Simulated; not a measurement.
Molecular dynamics of CH₆GaSSb (part 1 of 2)

CH₆GaSSb, SMILES [SH][GaH][CH2][SbH2], computed with RKS r2SCAN/def2-SVP.

The geometry comes from this level: PBE0-D4/def2-TZVP. Figures and captions count atoms from 1; the log counts them from 0 in places.

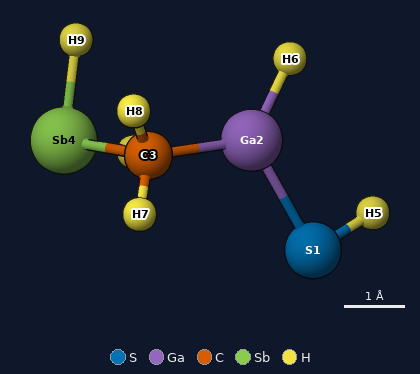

Fig. 1: The starting structure (ball-and-stick view, seen at an oblique angle; atoms are numbered from 1 in the order of the input). Sticks mark near contacts. Bond lengths as drawn: C–Ga 1.95 Å, C–H 1.09 Å, C–Sb 2.18 Å, Ga–H 1.56 Å, Ga–S 2.21 Å, H–S 1.34 Å and H–Sb 1.71 to 1.72 Å.

### Summary

| quantity | value |
| --- | --- |
| outcome | finished |
| mean temperature over the second half | 693 K |
| trajectory | 20 steps, 10 fs |
| ensemble | nve |
| temperature in the input | 1000 K |
| time step | 0.5 fs |
| potential energy (last step) | −70876.0112 eV |
| SCF solution under orbital rotations (last step) | stable |
| largest force (length of the vector) (last step) | 1.680 eV/Å |
| dipole moment (last step) | 1.13 D |
| hardware | 4 threads of Arm Neoverse V1, 23 GiB of memory available, shared host |
| wall time | 86 s (CPU time 5.5 min) |
| peak memory | 0.19 GiB |

So short a trajectory is not equilibrated.

### Input
```yaml
crystal:
  periodic: [false, false, false]
  atoms:
    - {symbol: S, position_ang: [-1.046359, 1.850564, -1.671246]}
    - {symbol: Ga, position_ang: [0.257535, 0.993310, -0.104466]}
    - {symbol: C, position_ang: [0.898913, -0.811225, -0.455414]}
    - {symbol: Sb, position_ang: [-0.490888, -2.102276, 0.615865]}
    - {symbol: H, position_ang: [-1.346817, 2.958827, -0.976199]}
    - {symbol: H, position_ang: [0.512395, 1.811939, 1.199835]}
    - {symbol: H, position_ang: [0.867438, -1.096478, -1.506342]}
    - {symbol: H, position_ang: [1.888935, -1.019917, -0.049799]}
    - {symbol: H, position_ang: [0.151652, -1.702971, 2.151497]}
    - {symbol: H, position_ang: [-1.692795, -0.881773, 0.796268]}
basis:
  gaussian: {orbitals: def2-SVP}
hamiltonian: {xc: {name: r2SCAN}}
md: {timestep: 0.5 fs, n_steps: 20, ensemble: nve, temperature: 1000, initial_velocities: maxwell_boltzmann, seed: 298}
```

Launched with:
```bash
dft run in.yaml --threads 4 --pin off --events-out ev --progress --plain --max-ram 10444MiB
```

### The program's output
```
Functional definition: r2SCAN
  name "r2SCAN"
  cite "Furness, Kaplan, Ning, Perdew & Sun, J. Phys. Chem. Lett. 11, 8208 (2020) doi:10.1021/acs.jpclett.0c02405"
  cite "Furness, Kaplan, Ning, Perdew & Sun, J. Phys. Chem. Lett. 11, 9248 (2020) doi:10.1021/acs.jpclett.0c03077"
  parent r2scan
  parameter k0 = 0.174
  parameter k1 = 0.065
  parameter a1 = 4.9479
  exchange = r2scan_x(k0 = k0, k1 = k1, a1 = a1)
  correlation = r2scan_c
1382 factors; their error is unknown
mean field evaluation 1: about -70868.5240 eV, gradient 5.8e1 eV
mean field evaluation 2: about -70852.8169 eV, gradient 8.8e1 eV
mean field evaluation 4: about -70876.2667 eV, gradient 6.6e0 eV
mean field evaluation 8: about -70876.3781 eV, gradient 3.5e-1 eV
mean field evaluation 16: about -70876.3261 eV, gradient 9.8e-4 eV
mean field -70876.32609893 eV, -2604.6569424365 hartree, gradient 4.6e-5 eV, S^2 0.000000; 0 other end points of the search recorded, 0 dependent functions left out
the calculation of the forces begins
reference -70876.32611071 eV, -2604.6569428693 hartree; 41, 41 occupied and 79, 79 virtual orbitals, 1382 factors
md step     0: t =     0.00 fs  T =  1000.0 K  F+E_penalty+E_count = -70876.32609893 eV  E_kin = 1.034080 eV  conserved = -70875.29201894 eV  (30 SCF iters)
these checks for a lower state are left out or cut short: starts, cluster_reference, orbital_swaps, neighbouring_geometries, increment
1382 factors; their error is unknown
mean field -70876.31903122 eV, -2604.6566827027 hartree, gradient 1.3e-5 eV, S^2 0.000000; 0 other end points of the search recorded, 0 dependent functions left out
[... from here on the field's lines of each further geometry are left out, up to the last ...]
md step     1: t =     0.50 fs  T =   993.2 K  F+E_penalty+E_count = -70876.31903122 eV  E_kin = 1.027031 eV  conserved = -70875.29199977 eV  (31 SCF iters)
md step     2: t =     1.00 fs  T =   967.8 K  F+E_penalty+E_count = -70876.29264198 eV  E_kin = 1.000815 eV  conserved = -70875.29182748 eV  (31 SCF iters)
md step     3: t =     1.50 fs  T =   926.7 K  F+E_penalty+E_count = -70876.24976824 eV  E_kin = 0.958251 eV  conserved = -70875.29151757 eV  (31 SCF iters)
md step     4: t =     2.00 fs  T =   874.5 K  F+E_penalty+E_count = -70876.19542146 eV  E_kin = 0.904311 eV  conserved = -70875.29111086 eV  (31 SCF iters)
md step     5: t =     2.50 fs  T =   817.6 K  F+E_penalty+E_count = -70876.13612174 eV  E_kin = 0.845453 eV  conserved = -70875.29066846 eV  (31 SCF iters)
md step     6: t =     3.00 fs  T =   762.7 K  F+E_penalty+E_count = -70876.07891068 eV  E_kin = 0.788645 eV  conserved = -70875.29026578 eV  (31 SCF iters)
md step     7: t =     3.50 fs  T =   715.8 K  F+E_penalty+E_count = -70876.03016492 eV  E_kin = 0.740188 eV  conserved = -70875.28997731 eV  (32 SCF iters)
md step     8: t =     4.00 fs  T =   681.4 K  F+E_penalty+E_count = -70875.99444690 eV  E_kin = 0.704593 eV  conserved = -70875.28985389 eV  (32 SCF iters)
md step     9: t =     4.50 fs  T =   661.3 K  F+E_penalty+E_count = -70875.97372104 eV  E_kin = 0.683816 eV  conserved = -70875.28990482 eV  (32 SCF iters)
md step    10: t =     5.00 fs  T =   654.8 K  F+E_penalty+E_count = -70875.96720703 eV  E_kin = 0.677112 eV  conserved = -70875.29009459 eV  (31 SCF iters)
md step    11: t =     5.50 fs  T =   659.1 K  F+E_penalty+E_count = -70875.97191951 eV  E_kin = 0.681563 eV  conserved = -70875.29035670 eV  (31 SCF iters)
md step    12: t =     6.00 fs  T =   670.2 K  F+E_penalty+E_count = -70875.98367658 eV  E_kin = 0.693057 eV  conserved = -70875.29061981 eV  (31 SCF iters)
md step    13: t =     6.50 fs  T =   684.1 K  F+E_penalty+E_count = -70875.99819938 eV  E_kin = 0.707370 eV  conserved = -70875.29082980 eV  (31 SCF iters)
md step    14: t =     7.00 fs  T =   697.2 K  F+E_penalty+E_count = -70876.01196854 eV  E_kin = 0.721009 eV  conserved = -70875.29095998 eV  (31 SCF iters)
md step    15: t =     7.50 fs  T =   707.5 K  F+E_penalty+E_count = -70876.02266068 eV  E_kin = 0.731646 eV  conserved = -70875.29101464 eV  (31 SCF iters)
md step    16: t =     8.00 fs  T =   713.8 K  F+E_penalty+E_count = -70876.02913658 eV  E_kin = 0.738119 eV  conserved = -70875.29101734 eV  (31 SCF iters)
md step    17: t =     8.50 fs  T =   715.7 K  F+E_penalty+E_count = -70876.03111284 eV  E_kin = 0.740114 eV  conserved = -70875.29099865 eV  (31 SCF iters)
md step    18: t =     9.00 fs  T =   713.4 K  F+E_penalty+E_count = -70876.02870947 eV  E_kin = 0.737724 eV  conserved = -70875.29098579 eV  (31 SCF iters)
md step    19: t =     9.50 fs  T =   707.0 K  F+E_penalty+E_count = -70876.02206353 eV  E_kin = 0.731077 eV  conserved = -70875.29098627 eV  (31 SCF iters)
the calculation of the forces begins
reference -70876.01120107 eV, -2604.6453701533 hartree; 41, 41 occupied and 79, 79 virtual orbitals, 1382 factors
1382 factors; their error is unknown
mean field evaluation 192: about -70876.0638 eV, gradient 2.0e-2 eV
mean field -70876.01118912 eV, -2604.6453697142 hartree, gradient 1.3e-5 eV, S^2 0.000000; 1 other end points of the search recorded, 0 dependent functions left out
the calculation of the forces begins
reference -70876.01120107 eV, -2604.6453701533 hartree; 41, 41 occupied and 79, 79 virtual orbitals, 1382 factors
md step    20: t =    10.00 fs  T =   696.5 K  F+E_penalty+E_count = -70876.01118912 eV  E_kin = 0.720197 eV  conserved = -70875.29099214 eV  (31 SCF iters)
```

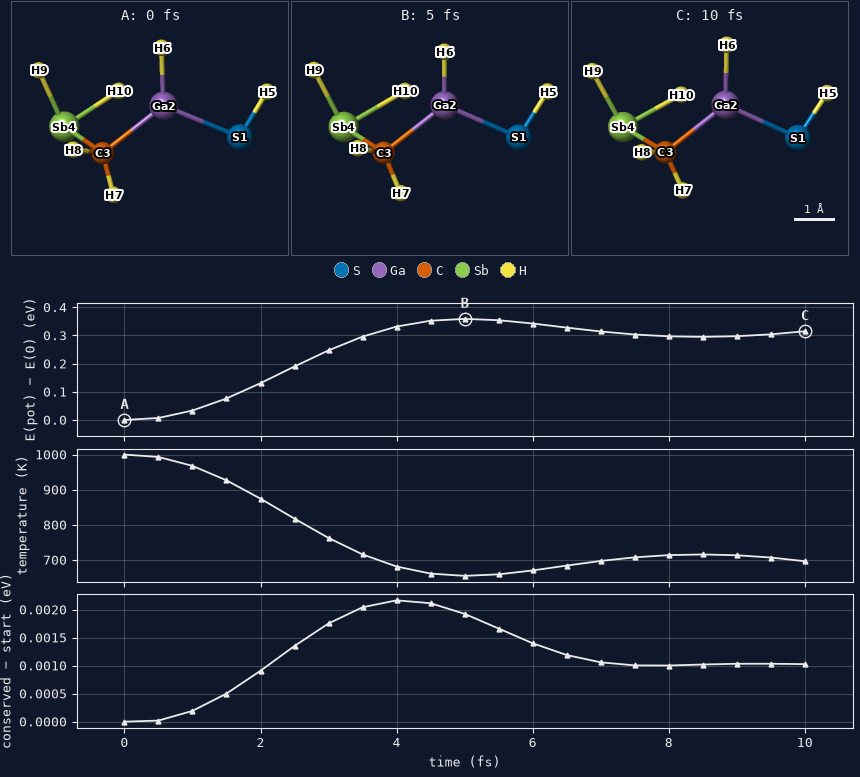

Fig. 2: Frames of the molecular dynamics (ball-and-stick, seen at a tilt) above the curves, on which the letters mark them. The trajectory kept here has 21 frames over 10 fs. The temperature starts at 1000 K, ranges from 655 to 1000 K and averages 693 K over the second half. The potential energy ends 0.315 eV above its first value. The conserved quantity stays within 0.0022 eV. After an unweighted best fit of the last frame on the first, the root-mean-square displacement is 0.16 Å.

```
Total energy: -70876.01120107 eV, -2604.6453701533 hartree
Atom 0 at    -1.006767     1.815052    -1.666788 Å, force    -0.617284     0.197790    -0.850280 eV/Å
Atom 1 at     0.272807     1.066283    -0.111416 Å, force     0.402226     0.199902     1.618867 eV/Å
Atom 2 at     0.749991    -0.803493    -0.464736 Å, force     0.817259     1.377500     0.453970 eV/Å
Atom 3 at    -0.491575    -2.137613     0.621816 Å, force    -0.797268    -0.406122     0.158102 eV/Å
Atom 4 at    -1.489948     2.880741    -1.011287 Å, force    -0.002225     0.273315     0.104918 eV/Å
Atom 5 at     0.596134     2.025662     1.200000 Å, force    -0.178083    -0.747653    -0.893429 eV/Å
Atom 6 at     0.553434    -0.960068    -1.516414 Å, force     0.159501    -0.324280    -0.681963 eV/Å
Atom 7 at     1.812494    -0.878823    -0.214010 Å, force     0.248904    -0.543882    -0.185539 eV/Å
Atom 8 at     0.134533    -1.878108     2.207200 Å, force    -0.021713     0.304019    -0.081289 eV/Å
Atom 9 at    -1.683952    -0.861406     0.680883 Å, force    -0.011317    -0.330589     0.356643 eV/Å
Dipole moment:     0.176102    -0.078596     0.133266 e Å
```

### Trajectory as extended XYZ (Å, eV, eV/Å), 20 of the 21 frames kept, from step=0 to step=20
```
10
Properties=species:S:1:pos:R:3:forces:R:3 step=0 time_fs=0.0 energy=-70876.32610 temperature=1000.0
S    -1.0464    1.8506   -1.6712    0.0354  -0.1761  -0.1513
Ga    0.2575    0.9933   -0.1045    0.0603   0.0187   0.0544
C     0.8989   -0.8112   -0.4554   -0.1413   0.3788   0.0931
Sb   -0.4909   -2.1023    0.6159   -0.1975  -0.3721   0.0397
H    -1.3468    2.9588   -0.9762   -0.0594   0.1972   0.1209
H     0.5124    1.8119    1.1998   -0.0162  -0.0334  -0.0386
H     0.8674   -1.0965   -1.5063   -0.0003  -0.0889  -0.3586
H     1.8889   -1.0199   -0.0498    0.3346  -0.0669   0.1178
H     0.1517   -1.7030    2.1515    0.0463   0.0543   0.1043
H    -1.6928   -0.8818    0.7963   -0.0618   0.0883   0.0183
10
Properties=species:S:1:pos:R:3:forces:R:3 step=1 time_fs=0.5 energy=-70876.31903 temperature=993.2
S    -1.0442    1.8486   -1.6708   -0.0082  -0.1096  -0.1635
Ga    0.2584    0.9972   -0.1046   -0.0108  -0.1985  -0.1824
C     0.8914   -0.8124   -0.4552   -0.2964   0.4667  -0.1154
Sb   -0.4907   -2.1041    0.6161   -0.4049  -0.1702   0.1157
H    -1.3556    2.9569   -0.9765   -0.0412   0.1496   0.0903
H     0.5110    1.8083    1.1770    0.0484   0.1499   0.2540
H     0.8427   -1.0868   -1.5138    0.0793  -0.0772  -0.1627
H     1.8810   -1.0048   -0.0517    0.4787  -0.1480   0.1020
H     0.1529   -1.7146    2.1592    0.0162   0.0631   0.0413
H    -1.7067   -0.8641    0.7879    0.1389  -0.1259   0.0207
10
Properties=species:S:1:pos:R:3:forces:R:3 step=2 time_fs=1.0 energy=-70876.29264 temperature=967.8
S    -1.0420    1.8466   -1.6704   -0.0564  -0.0324  -0.1696
Ga    0.2592    1.0012   -0.1047   -0.0868  -0.4281  -0.4363
C     0.8837   -0.8135   -0.4551   -0.4107   0.5387  -0.3239
Sb   -0.4906   -2.1059    0.6163   -0.5890   0.0096   0.1882
H    -1.3646    2.9552   -0.9765   -0.0187   0.0911   0.0530
H     0.5098    1.8050    1.1547    0.1180   0.3470   0.5642
H     0.8181   -1.0774   -1.5217    0.1629  -0.0630   0.0503
H     1.8742   -0.9900   -0.0534    0.5780  -0.2160   0.0692
H     0.1541   -1.7260    2.1670   -0.0134   0.0714  -0.0226
H    -1.7203   -0.8467    0.7796    0.3162  -0.3183   0.0275
10
Properties=species:S:1:pos:R:3:forces:R:3 step=3 time_fs=1.5 energy=-70876.24977 temperature=926.7
S    -1.0398    1.8447   -1.6701   -0.1084   0.0512  -0.1720
Ga    0.2600    1.0051   -0.1049   -0.1640  -0.6611  -0.6930
C     0.8760   -0.8145   -0.4550   -0.4705   0.5988  -0.5086
Sb   -0.4905   -2.1078    0.6166   -0.7486   0.1644   0.2559
H    -1.3735    2.9538   -0.9764    0.0070   0.0262   0.0118
H     0.5089    1.8026    1.1338    0.1894   0.5485   0.8770
H     0.7939   -1.0681   -1.5295    0.2479  -0.0509   0.2596
H     1.8688   -0.9758   -0.0550    0.6208  -0.2704   0.0168
H     0.1554   -1.7373    2.1747   -0.0416   0.0796  -0.0854
H    -1.7331   -0.8302    0.7714    0.4679  -0.4864   0.0381
10
Properties=species:S:1:pos:R:3:forces:R:3 step=4 time_fs=2.0 energy=-70876.19542 temperature=874.5
S    -1.0376    1.8427   -1.6697   -0.1628   0.1368  -0.1734
Ga    0.2608    1.0090   -0.1051   -0.2378  -0.8847  -0.9336
C     0.8682   -0.8154   -0.4550   -0.4680   0.6518  -0.6510
Sb   -0.4903   -2.1096    0.6168   -0.8843   0.2934   0.3177
H    -1.3825    2.9525   -0.9763    0.0345  -0.0404  -0.0306
H     0.5084    1.8014    1.1150    0.2588   0.7417   1.1724
H     0.7703   -1.0589   -1.5366    0.3311  -0.0444   0.4470
H     1.8649   -0.9622   -0.0565    0.6023  -0.3120  -0.0550
H     0.1565   -1.7483    2.1823   -0.0676   0.0880  -0.1455
H    -1.7449   -0.8147    0.7632    0.5938  -0.6301   0.0519
```
